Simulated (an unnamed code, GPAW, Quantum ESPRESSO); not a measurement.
# Monolayer T-TaSe2: surface electronic structure, part 2 of 8

Wanted: the bands by layer, the work function or ionisation potential, and valence spectra of monolayer T-TaSe2. The plain 1×1 cell leaves out the charge-density wave that the real sheet forms. Spin–orbit coupling is left out of the bands unless a step names it.

unnamed code, Quantum ESPRESSO 7.5 and GPAW 26.7.0; DFT, PBEsol, plane-wave PAW, default files, scalar-relativistic (the session's first sound run).

So far, work function, upper face (eV): step 3 (relaxation) 4.70.

## (4) Layer-resolved bands, DOS and potential

The main run: bands along the zone's path, the projected DOS and the planar potential.

Contents of input.yaml:

```yaml
crystal:
  lattice:
    - [3.4929708956, 0.0, 0.0]
    - [-1.7464854478, 3.0250015303, 0.0]
    - [0.0, 0.0, 18.2696150586]
  atoms:
    - { symbol: Se, position: [0.6666666667, 0.3333333333, 0.5888495279] }
    - { symbol: Ta, position: [0.0, 0.0, 0.500003338], spin: -0.6 }
    - { symbol: Se, position: [0.3333333333, 0.6666666667, 0.4111571481] }
magnetization:
  spin_polarized: true
kpoints:
  mp_grid: { grid: [12, 12, 1] }
scf:
  occupations: { method: fermi_dirac, width: 0.05 }
  n_extra_bands: 8
hamiltonian:
  xc: pbesol
  pseudopotentials: { kind: paw }
output:
  forces: true
  write_potential: true
  volumetric_format: []
  efg: { contact_densities: true }
  dos:
    projected: true
    de: 0.05
    e_range: [-30, 12]
    method: { smearing: { sigma: 0.15, scheme: gaussian } }
  eigenstates:
    kpoints:
      - [0.33333333, 0.33333333, 0.0]
      - [0.31666667, 0.31666667, 0.0]
      - [0.3, 0.3, 0.0]
      - [0.28333333, 0.28333333, 0.0]
      - [0.26666667, 0.26666667, 0.0]
      - [0.25, 0.25, 0.0]
      # [... 40 more points ...]
      - [0.36666667, 0.26666667, 0.0]
      - [0.35, 0.3, 0.0]
    e_range: [-8.0, 4.0]
    unfold:
      supercell_matrix: [[1, 0, 0], [0, 1, 0], [0, 0, 1]]
      layers:
        axis: 3
        edges: [0.192214, 0.433369, 0.467162, 0.532845, 0.566633, 0.807792]
```

On the command line:

```
dft run input.yaml --threads 4 --pin off --max-ram 12288MiB --backend cpu --events-out ev --progress --plain --runs-dir out
```

Numbers of over 12 decimals in the logs are rounded to 6 here.

The program printed:

```text
[...]
Ta: output.efg is read without spin–orbit coupling, which moves field gradients at and beside such atoms by some per cent and up to a factor of two; PAW files take it under magnetization.noncollinear and magnetization.spin_orbit
[...]
Crystal: 3 atoms, lattice volume = 193.041 Å³
Basis set: ecut = 420 eV, 3763 PW (Γ), exchange–correlation on 48×48×250 points (8 copies of the dense FFT grid, shifted against one another)
Bands: 31, of which v1, the nominal top of the filled ones, is band 23 counted from 1 (22 counted from 0)
Symmetry: 12 space group operations
[...]
k-points: 19 of 144
[...]
Starting moments: Σ|m| = 0.6 μB on 1 of 3 sites
[...]
SCF iter  10: F=-20657.271384 eV  HF=-20657.271384 eV  |F-HF|=1.46e-11  |Δ(HF+E_count)|=   3.44e-9  Δρ=8.99e-8 (↑7.78e-8 ↓8.99e-8)  dr2=4.01e-11  dr2_m=7.33e-12  M=-0.000 μB ∫|m|=0.000 μB  ethr=3.51e-12  ⟨swp⟩=12.3  Hψ=7703  notcnv=0
SCF 1 converged in 10 iterations: F = -20657.271384 eV  dr2 = 4.01e-11
[...]
SCF converged after 10 iterations
Magnetization: -0.0000 μB (22.5000 up, 22.5000 down)
Absolute magnetization: 0.0000 μB (∫|ρ↑−ρ↓|, with the PAW one-centre terms)
[...]
Per-site moments (μB) at R_I (Å): [(-2.5978447590695147e-7, 1.067864), (-7.812059985514741e-7, 1.067864), (-2.5978447584561554e-7, 1.067864)]
Free energy (F): -20657.271384 eV
[...]
Internal energy: -20657.259179 eV  (E = F + TS)
E sigma→0 (E₀):  -20657.265281 eV
Entropy (-TS):   -0.012205 eV (-4.068 meV/atom)
Fermi energy:    0.896502 eV
[...]
--- Forces (eV/Å), atoms counted from 1 ---
  atom   1  Se    -0.00000000     0.00000000     0.05587775
  atom   2  Ta     0.00000000    -0.00000000     0.00000000
  atom   3  Se    -0.00000000    -0.00000000    -0.05587775
  max |Σ_I F_I| component: 3.47e-18 eV/Å
--- PAW observables at the nuclei: V_zz in 10²¹ V/m², potentials from the cell's mean, atoms counted from 1 ---
  atom   1  Se V_zz =    -3.869026   η = 0.0000   by run symmetry: allowed
            electrostatic potential = -4702.123198 V   contact ρ = 262400.212914 e/Å³   contact ρ_s (e/Å³): all electrons +0.000006, valence +0.000006
  atom   2  Ta V_zz =   -18.756068   η = 0.0000   by run symmetry: allowed
[...]
atom   3  Se V_zz =    -3.869026   η = 0.0000   by run symmetry: allowed
[...]
--- Band table (eV; the first three rows and the last of 38) ---
  k-point 0 ↑: bands = [... 19 lower, -1.5126, 0.7331, 0.7331, 1.0036, 1.0036, 1.1040, 4.7476, 4.9330, ... 4 higher]
  k-point 1 ↑: bands = [... 19 lower, -1.2123, -0.2729, 0.1696, 0.9889, 1.5685, 1.6000, 4.4117, 4.8753, ... 4 higher]
  k-point 2 ↑: bands = [... 19 lower, -1.6643, -0.9138, -0.3841, 0.7518, 2.0151, 2.1185, 3.8976, 4.8178, ... 4 higher]
  k-point 18 ↓: bands = [... 19 lower, -2.4589, -2.4589, -2.4420, 2.1166, 2.3867, 2.3867, 4.8890, 4.8890, ... 4 higher]
```

Run time: 11 s. Hardware: 4 threads of Arm Neoverse V1, shared host; peak memory 0.69 GiB; 40 s of CPU time.

Numbers from this step:

```yaml
free_energy: -20657.2714 eV
energy_at_zero_smearing: -20657.2653 eV
zero_of_energy: Fermi level
share_of_occupied_states_in_no_projected_shell: 0.0102 of the occupied states in the window
dos_at_the_fermi_level: 1.529 states/eV/cell
```

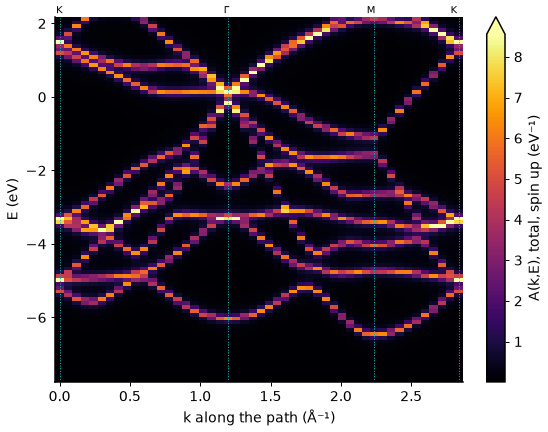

A(k,E), total, spin up over k along the path and E. Zero: Fermi level.

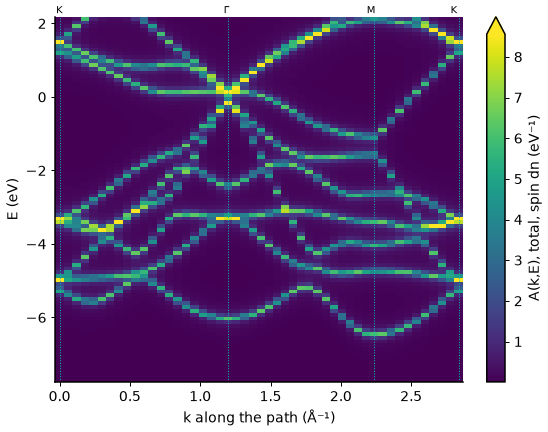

A(k,E), total, spin dn over k along the path and E. Zero: Fermi level.

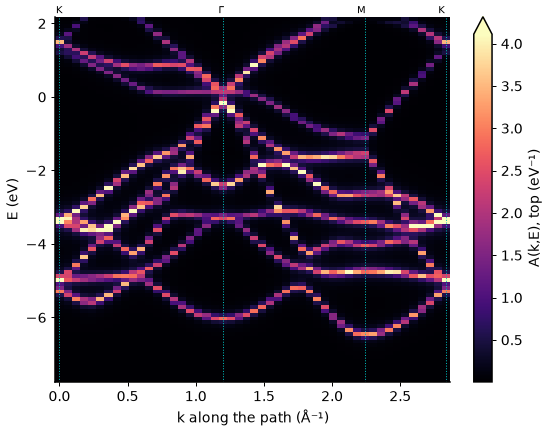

A(k,E), top over k along the path and E. Zero: Fermi level.

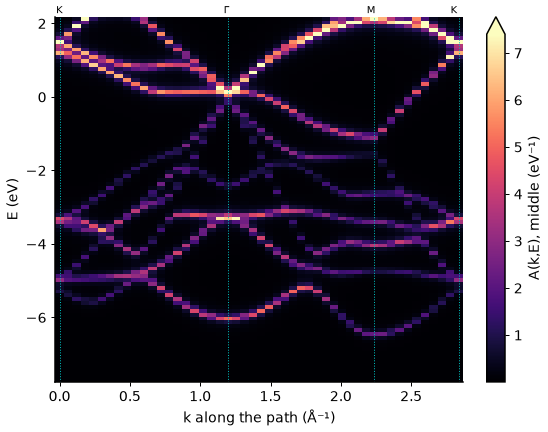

A(k,E), middle over k along the path and E. Zero: Fermi level.

Peaks of A(k,E) at the labelled points: for each region the eleven nearest the zero at most, each over 6 % of that point's highest, and the highest may be left out; weight and spread sum the levels within three half widths or 0.3 eV, so near peaks share levels. Peaks of the spectral function, the first 40 of 55 rows:

```
point  weight on  E (eV)  A (1/eV)  weight near the peak  rms spread of levels (eV)
    K      total   -5.26      13.3                     2                          0
    K      total   -4.94      25.6                     4                          0
    K      total   -3.36     36.03                     6                      0.008
    K      total    1.22     13.59                     6                      0.127
    K      total     1.5     24.93                     6                      0.127
    K        top   -5.26     4.021                 0.609                          0
    K        top   -4.94     6.659                 1.038                          0
    K        top   -3.34     10.74                 1.773                      0.008
    K        top    1.22     0.667                 0.671                       0.09
    K        top     1.5     3.616                 0.671                       0.09
    K     middle   -5.26     1.209                 0.172                          0
    K     middle   -4.94     4.604                 0.723                          0
    K     middle   -3.36     8.018                 1.281                      0.004
    K     middle    1.22     8.378                 3.343                      0.131
    K     middle    1.48     13.11                 3.343                      0.131
    Γ      total   -6.02     12.74                     2                          0
    Γ      total   -3.26      24.8                     4                          0
    Γ      total    -2.4     12.44                     2                          0
    Γ      total   -0.16     26.45                     8                      0.135
    Γ      total     0.1     28.13                    10                      0.153
    Γ      total     0.2     18.65                     6                      0.047
    Γ        top   -6.02     2.892                 0.454                          0
    Γ        top   -3.26     3.805                 0.612                          0
    Γ        top    -2.4     3.788                 0.612                          0
    Γ        top   -0.16     9.468                 1.711                      0.093
    Γ        top    0.12     2.289                 2.103                      0.155
    Γ        top     0.2     2.948                 0.624                      0.049
    Γ     middle   -6.02     5.085                 0.798                          0
    Γ     middle   -3.26     10.14                 1.637                          0
    Γ     middle    -2.4     1.357                 0.213                          0
    Γ     middle   -0.16     1.417                 2.346                      0.064
    Γ     middle     0.1     14.41                 2.876                      0.073
    M      total   -6.46     12.73                     2                          0
    M      total   -4.74     12.64                     2                          0
    M      total   -4.02      12.9                     2                          0
    M      total    -3.4     12.84                     2                          0
    M      total   -2.64      12.8                     2                          0
    M      total   -1.58     12.87                     2                          0
    M      total   -1.08      12.8                     2                          0
    M      total     2.1     12.85                     2                          0
```

The DOS has structure finer than the step of the table below, so its rows give means over 2 eV, whole bins alone (the curve runs from -16.5 to 4.88 eV). Peaks (eV: height): total -13.2: 4.97, -4.8: 4.73, -3.4: 4.56, 4.6: 3.13; Se 4p -4.8: 3.55, -3.5: 2.94, -2.6: 2.36, 4.0: 1.08; Ta 5d 0.2: 1.55, 1.6: 2.01, 2.0: 2.44, 2.4: 2.38; Se 4s -13.2: 4.11; Ta 6s -5.7: 0.237, -5.2: 0.229, 2.4: 0.197, 4.4: 0.367.

* holds the states left over by the projection beside any projected weight of its own. DOS against E, zero at the Fermi level; means over each step; values in states/eV/cell:

```
E (eV)  total    Se 4p   Ta 5d    Se 4s    Ta 6s   Ta 6p*
   -14   1.55   0.0298   0.131     1.25    0.130  0.00862
   -12  0.446  0.00557  0.0327    0.399  0.00439  0.00341
   -10      0        0       0        0        0        0
    -8      0        0       0        0        0        0
    -6   1.03    0.610   0.226   0.0538    0.124   0.0126
    -4   3.11     2.04   0.905   0.0678   0.0387   0.0541
    -2   1.85     1.44   0.324   0.0324   0.0112   0.0397
     0   1.27    0.401   0.819  0.00834  0.00932   0.0285
     2   1.83    0.363    1.36  0.00708   0.0535   0.0433
```

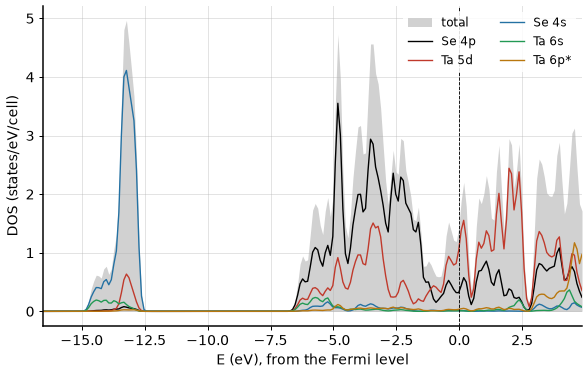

DOS, plotted against E.

This run's widths, added to any smearing of the DOS itself: Gaussian 0.3 eV, Lorentzian 0.2 eV plus 0.03 an eV of depth. The intensity by binding energy, zero at the Fermi level; values in % of the maximum within 13 eV:

```
binding energy (eV)  21.2 eV  40.8 eV  900 eV  1486.7 eV  5414.7 eV
                0.0     20.4     31.3    19.7       21.6       13.4
                2.5     66.4     46.7    67.0       63.5       34.9
                5.0     62.6     52.0    64.7       63.0       37.0
                7.5     1.97     1.89    2.47       2.47       1.73
               10.0    0.493    0.852    1.86       1.94       1.92
               12.5        -     10.0    33.2       35.2       39.5
               15.0        -     1.89    7.53       7.96       9.15
```

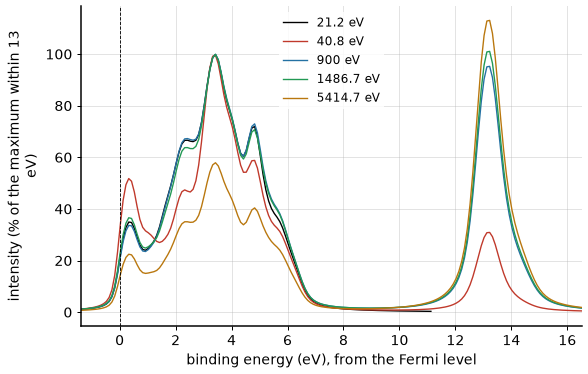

Intensity against binding energy.

Maxima picked by a test of local sharpness, so broad peaks and shoulders can be missing; peaks within 0.45 eV of a curve's cut are left out. Valence peaks, by row:

```
photon energy (eV)  binding energy (eV)  height (% of the maximum within 13 eV)  main shell  its share (%)
              21.2                  4.8                                    72.4       Se 4p          71.98
              21.2                  3.4                                     100       Se 4p          60.97
              21.2                 2.35                                   66.72       Se 4p          78.45
              21.2                 0.35                                   35.18       Ta 5d          67.87
              40.8                 13.2                                   31.12       Ta 5d          56.41
              40.8                  4.8                                   59.17       Ta 5d          68.11
              40.8                  3.4                                     100       Ta 5d          77.93
              40.8                  2.3                                   47.41       Ta 5d          60.53
              40.8                 0.35                                   51.95       Ta 5d          92.11
               900                 13.2                                    95.8       Se 4s          89.61
               900                  4.8                                    73.3       Se 4p          70.05
               900                  3.4                                     100       Se 4p          60.06
               900                  2.4                                   67.35       Se 4p          76.82
               900                 0.35                                   33.86       Ta 5d          65.25
              1487                 13.2                                   101.6       Se 4s           88.7
              1487                  4.8                                   71.04       Se 4p          63.69
              1487                  3.4                                     100       Se 4p          52.93
              1487                 2.35                                   63.89       Se 4p          71.13
              1487                 0.35                                   36.83       Ta 5d          71.46
              5415                 13.2                                   113.7       Se 4s          92.92
              5415                  4.8                                   40.49       Se 4p          53.12
              5415                  3.4                                   57.96       Ta 5d          47.75
              5415                 0.35                                   22.59       Ta 5d          75.24
```

From the Fermi level. Planar mean, electrostatic potential against z:

```
z (Å)  planar mean, electrostatic potential (eV)
    0                                       4.70
    1                                       4.70
    2                                       4.70
    3                                       4.70
    4                                       4.70
    5                                       4.68
    6                                       4.21
    7                                      -2.63
    8                                      -5.45
    9                                      -14.5
   10                                      -6.39
   11                                      -3.70
   12                                       3.57
   13                                       4.65
   14                                       4.70
   15                                       4.70
   16                                       4.70
   17                                       4.70
   18                                       4.70
```

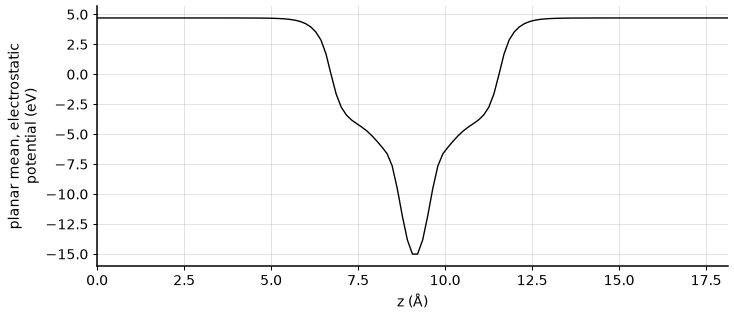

Planar mean, electrostatic potential against z.

The intensity has structure finer than the step of the table below, so its rows give means over 2 eV, whole bins alone (the curve runs from -16.5 to 1.38 eV). Peaks (eV: height): Se K-beta valence -3.4: 100.0; Se K-beta valence, E along x -3.4: 95.8; Se K-beta valence, E along y -3.4: 95.8; Se K-beta valence, E along z -3.3: 108; Se L3-N1 -13.2: 100.0.

Shapes are the site's partial DOS without matrix elements, which overweights lines from ligand s bands. Intensity against emission energy less the core level's binding energy, zero at the Fermi level; means over each step; values in % of the unpolarised maximum:

```
emission energy less the core level's binding energy (eV)  Se K-beta valence  Se K-beta valence, E along x  Se K-beta valence, E along y  Se K-beta valence, E along z  Se L3-N1  Ta L-beta5
                                                      -14               3.38                          3.33                          3.33                          3.48      66.7        17.0
                                                      -12               4.48                          4.45                          4.45                          4.55      45.3        19.9
                                                      -10               7.15                          7.20                          7.20                          7.04      6.98        22.7
                                                       -8               17.0                          17.5                          17.5                          16.0      2.98        36.4
                                                       -6               52.3                          53.4                          53.4                          50.1      4.76        66.9
                                                       -4               93.8                          90.9                          90.9                          99.5      5.97        95.9
                                                       -2               78.9                          75.2                          75.2                          86.1      3.50        89.1
                                                        0               31.2                          30.4                          30.4                          32.7      1.18        61.4
```

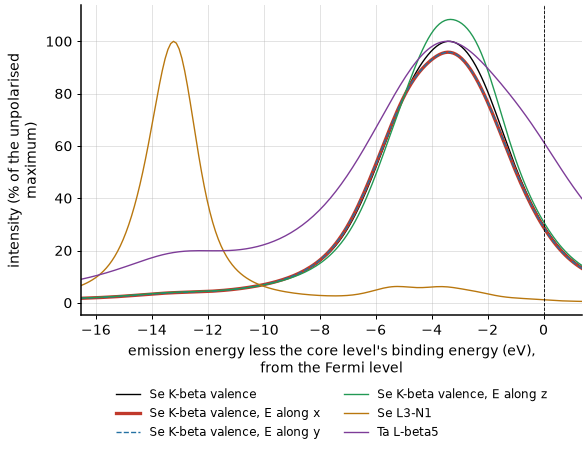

Intensity, plotted against emission energy less the core level's binding energy.

Sums over each group's atoms; left-over states aren't shared out by site. Site centres, by row:

```
  group  element  shell  occupied states  centre of occupied part (eV)  centre up to the window's top (eV)
layer 1       Se     4s            1.812                        -12.48                              -11.73
layer 1       Se     4p            4.297                        -3.558                              -2.157
layer 2       Ta     6s           0.6242                        -8.838                              -4.582
layer 2       Ta     5d            3.901                        -3.958                             -0.3254
layer 3       Se     4s            1.812                        -12.48                              -11.73
layer 3       Se     4p            4.297                        -3.558                              -2.157
```

Shapes are the site's partial DOS without matrix elements, which overweights lines from ligand s bands. Emission peaks, by row:

```
                        line  energy (eV)  height (%)
           Se K-beta valence         -3.4         100
Se K-beta valence, E along x         -3.4       95.83
Se K-beta valence, E along y         -3.4       95.83
Se K-beta valence, E along z         -3.3       108.4
                    Se L3-N1        -13.2         100
                  Ta L-beta5        -3.45         100
```

Recipe: projected DOS times atomic cross section and asymmetry factor (linear light, 10° from the polarisation), occupied states only, Fermi edge at 77 K, a Lorentzian width of 0.2 eV growing by 0.03 eV per eV of binding energy, and a resolution of 0.3 eV. Each atom is damped by exp[−depth/(λ cos θ)], θ = 0° from the normal, λ from the universal curve. The files freeze Ta 4f, so the spectra stop above those lines. Curves are cut 10 eV under the photon energy, above any shell that the free atom's threshold puts out of reach, or at the lower edge of the window: 11.2 eV at 21.2 eV, 16.6 eV at 40.8 eV, 16.6 eV at 900 eV, 16.6 eV at 1486.7 eV and 16.6 eV at 5414.7 eV. A star in tables and legends marks shells that hold the states left over by the projection (1.0 % of the filled ones), a stand-in for orbitals that the files don't project on. Matrix elements of the solid and inelastic losses aren't modelled, nor non-dipole terms, which matter above 3 keV.

Share of each shell in the spectrum's area (%), by photon energy:

```
shell  21.2 eV  40.8 eV  900 eV  1486.7 eV  5414.7 eV
Se 4s      0.0      5.9    28.9       30.1       47.1
Se 4p     65.3     21.9    45.6       39.8       25.3
Ta 6s      0.0      0.1     0.9        1.1        2.4
Ta 5d     34.5     71.8    24.5       28.9       25.0
```

(Part 2 of 8 ends here.)

[Logs are printed without paths, hosts, clocks, repeated set-up lines and the standing remarks that a program may print on its own settings, such as how far it seeks lower states.]

[Hosts, paths, dates, database ids (printed as entryN), source tags and the programs' standing remarks are cut or masked in the printed files.]

[Maps of the electrostatic potential energy from the unnamed code leave out the sawtooth potential of an applied field or a dipole correction, so their vacuum need not be flat; work functions include it.]
